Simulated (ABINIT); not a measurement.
# Electron bands of AlN

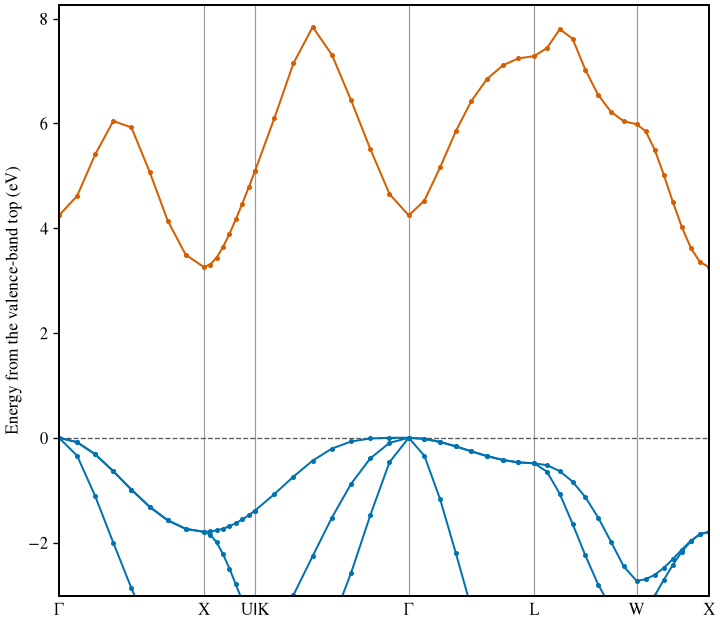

AlN (space group F4̄3m, No. 216), with a = 4.368 Å. The bands below were computed with LDA in ABINIT (a plane-wave cutoff of 980 eV). Dots are the computed points. Zero is the top of the valence band.

On the lines shown, the highest filled state is at Γ, the lowest empty one at X. The gap between them is 3.26 eV and indirect; the smallest vertical gap is 4.24 eV, at Γ. LDA as a rule gives too small a gap, so the measured one is probably larger. This is not the usual form of AlN, which has the space group P6₃mc.

| point | highest filled (eV) | lowest empty (eV) | difference (eV) |
| --- | --- | --- | --- |
| Γ | 0.00 | 4.24 | 4.24 |
| X | −1.80 | 3.26 | 5.05 |
| U | −1.39 | 5.09 | 6.48 |
| K | −1.39 | 5.09 | 6.48 |
| L | −0.49 | 7.28 | 7.77 |
| W | −2.73 | 5.98 | 8.71 |

Measured cost of this study's runs, whether or not they are used above (ABINIT, LDA, AlN, 2 atoms, cutoff 36 Ha), all on 4 MPI ranks of Arm Neoverse V2, shared host:

| run | k-mesh | wall time |
| --- | --- | --- |
| SCF | 8×8×8 | 3.5 s |
| bands | – | 3.1 s |

Each time is that of one step. Some steps read the files of earlier runs, which need not all be listed here.
